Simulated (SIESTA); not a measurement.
# A series of single points on CSO

System: CSO (R3m, 3 atoms in the cell).
Method: Kohn-Sham DFT of a periodic cell, PBE, PseudoDojo 0.4 standard, converted to PSML, no spin polarisation (SIESTA 5.4.2).

The 7 runs differ only in the geometry, by an even scaling of the cell at fixed fractional positions. The structure derives from a Materials Project entry.

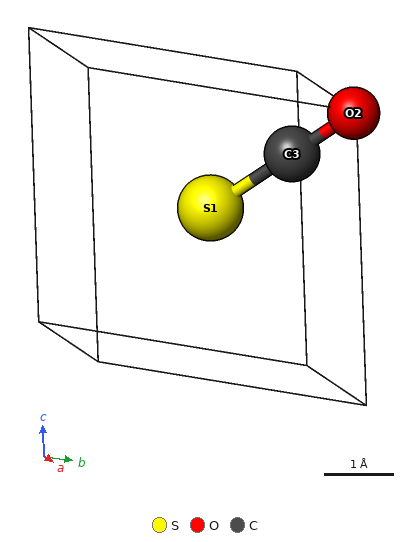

Figure 1. The structure of run 4 (ball-and-stick view of the cell of the calculation, seen slightly off an axis; atoms are numbered from 1 in the order of the input). An atom can appear more than once, as a periodic image.

## The input of run 4
```
SystemName                      CSO
SystemLabel                     CSO
NumberOfSpecies                 3
NumberOfAtoms                   3
%block ChemicalSpeciesLabel
  1  16 S
  2   8 O
  3   6 C
%endblock ChemicalSpeciesLabel

UseStructFile                   true

%block kgrid.MonkhorstPack
    7   0   0  0.0
    0   7   0  0.0
    0   0   7  0.0
%endblock kgrid.MonkhorstPack
XC.Functional                   GGA
XC.Authors                      PBE
PAO.BasisSize                   DZP
PAO.EnergyShift                 0.003 Ry
Mesh.Cutoff                     800 Ry
OccupationFunction              FD
ElectronicTemperature           0.05 eV
MaxSCFIterations                120
SCF.MustConverge                false
SCF.Mixer.Method                Pulay
SCF.Mixer.Weight                0.25
SCF.Mixer.History               8
SCF.DM.Tolerance                5.0e-05
SCF.H.Tolerance                 1.0e-03 eV
WriteForces                     true
Charge.Mulliken                 end
```

## File CSO.STRUCT_IN of run 4
```
   3.2939890256     1.9017854506     2.0235195782
  -3.2939890256     1.9017854506     2.0235195782
   0.0000000000    -3.8035709013     2.0235195782
3
1  16    0.5410040000     0.5410040000     0.5410040000
2   8    0.9914930000     0.9914930000     0.9914930000
3   6    0.7977030000     0.7977030000     0.7977030000
```

Command:
```bash
siesta < CSO.fdf > CSO.out 2>&1
```

Lattice vectors (Å) and fractional positions of run 4:
```
   3.293989    1.901785    2.023520
  -3.293989    1.901785    2.023520
   0.000000   -3.803571    2.023520
S   0.541004  0.541004  0.541004
O   0.991493  0.991493  0.991493
C   0.797703  0.797703  0.797703
```

Run 2 differs from it as follows:
```diff
-   3.2939890256     1.9017854506     2.0235195782
-  -3.2939890256     1.9017854506     2.0235195782
-   0.0000000000    -3.8035709013     2.0235195782
+   3.2494702031     1.8760824964     1.9961713666
+  -3.2494702031     1.8760824964     1.9961713666
+   0.0000000000    -3.7521649929     1.9961713666
```

## Results, with one run withheld

| run | volume per atom (Å³) | free energy per atom, from the lowest run given (meV) | pressure (GPa) | gap on the mesh (eV) |
| --- | --- | --- | --- | --- |
| 1 | 23.831 | 54.74 | 7.55 | 5.14 |
| 2 | 24.338 | ? | ? | ? |
| 3 | 24.845 | 18.28 | 4.08 | 5.02 |
| 4 | 25.353 | 7.78 | 2.58 | 4.96 |
| 5 | 25.860 | 1.83 | 1.21 | 4.91 |
| 6 | 26.367 | 0.00 | −0.04 | 4.85 |
| 7 | 26.874 | 1.91 | −1.17 | 4.79 |

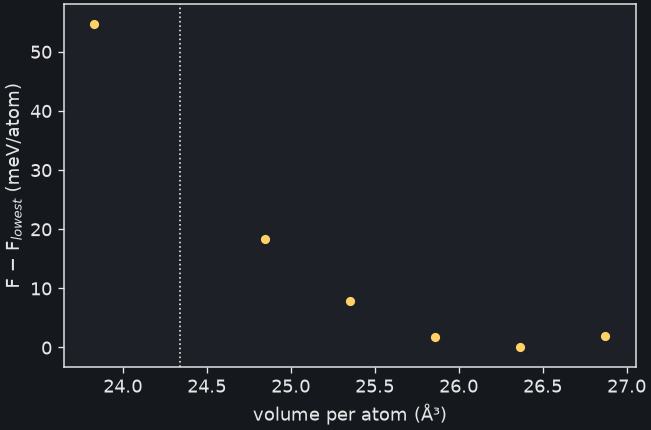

Figure 2. Free energy per atom of the runs given; the dotted line marks run 2.

What should run 2 give?

A cubic polynomial in V^(−2/3) (the Birch–Murnaghan form), fitted to the 6 runs given, misses them by under 0.01 meV per atom. With x = V^(−2/3) − 0.11546 Å⁻², it reads F = 5.7562 + 4533.3 x + 8.9191e+05 x² − 1.7945e+05 x³ (meV per atom). At run 2 it gives 33.76 meV per atom, and the run itself gives 33.76. The slope of the fit gives a pressure −dF/dV of 5.73 GPa there, and the run prints 5.74 GPa. The fit has its minimum at 26.354 Å³ per atom, where V d²F/dV² gives 61.6 GPa. Cell shape and fractional positions are held, so this is the stiffness under even scaling; the relaxed bulk modulus wasn't computed and can be far lower in a crystal of layers, chains or molecules like this one. The gap on the mesh goes, without turning, from 5.14 eV in run 1 to 4.79 eV in run 7; run 2 has 5.08 eV. These are gaps of this functional on this mesh, which can miss the band edges; they aren't the measured gap.

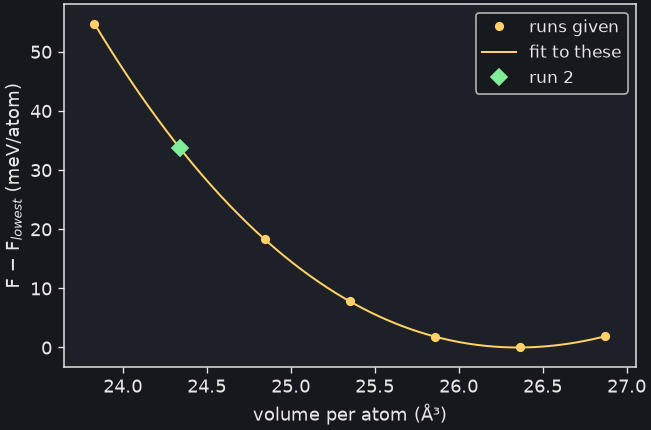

Figure 3. The fit and the withheld run.

## Some lines of the output (run 2)
```
[...]
outcell: Cell volume (Ang**3)        :     73.0152
stepf: Fermi-Dirac step function
siesta: Etot    =      -911.324157
siesta: FreeEng =      -911.324157
        iscf     Eharris(eV)        E_KS(eV)     FreeEng(eV)     dDmax    Ef(eV) dHmax(eV)
siesta: E_KS(eV) =             -912.4431
siesta: E_KS - E_eggbox =      -912.4431
siesta: Etot    =      -912.443140
siesta: FreeEng =      -912.443140
siesta:         Fermi =      -4.601529
siesta: Cell volume =         73.015248 Ang**3
    Orbital volume contribution        =           1.452248 eV
```

Notes: Points of doubt noted for this run: mulliken charges of long orbitals. With a small basis of atomic orbitals these values can differ much from converged plane-wave results.

Cost: 7 timed runs behind this (PBE single point; inputs of 3 atoms) took 82 s to 2.3 min of wall time each (median 91 s), on one thread of Intel Xeon at 2.5 GHz (Skylake/Cascade Lake). The hosts were shared with other jobs, which can slow a run.
